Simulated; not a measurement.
# Infrared lines of LiBr

LiBr in the cubic space group Fm3̄m, a = 5.501 Å. Zone-centre modes computed with PBE by linear response. Each line is drawn with a width of 4 cm⁻¹, chosen for the plot; the lines are those of transverse modes, and the longitudinal ones of polar modes lie higher.

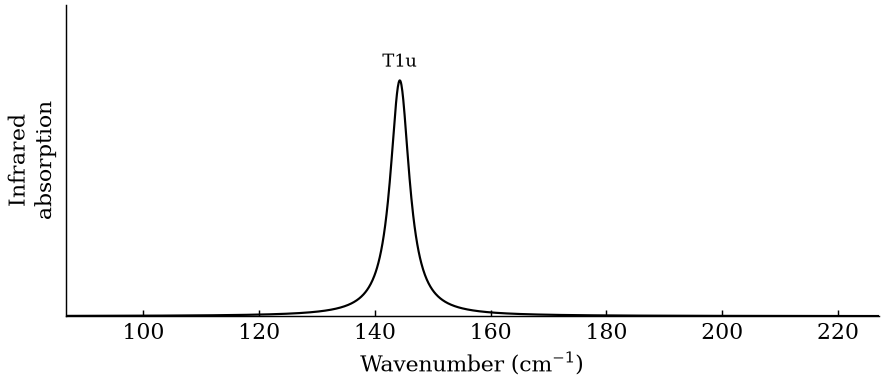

With two atoms in the primitive cell there are 3 optical modes. The two transverse ones lie at 144.3 cm⁻¹; the longitudinal one is lifted by its electric field. The vibrations raise the dielectric constant from 3.42 (electrons alone) to 17.08. By the Lyddane–Sachs–Teller relation the longitudinal partner of the single infrared mode then lies at 322 cm⁻¹.

Run time: 4 s on 4 threads of Intel Xeon Platinum 8559C (Emerald Rapids), shared host (DFPT phonons, PBE, LiBr, 2 atoms, k-mesh 6×6×6, cutoff 420 eV).
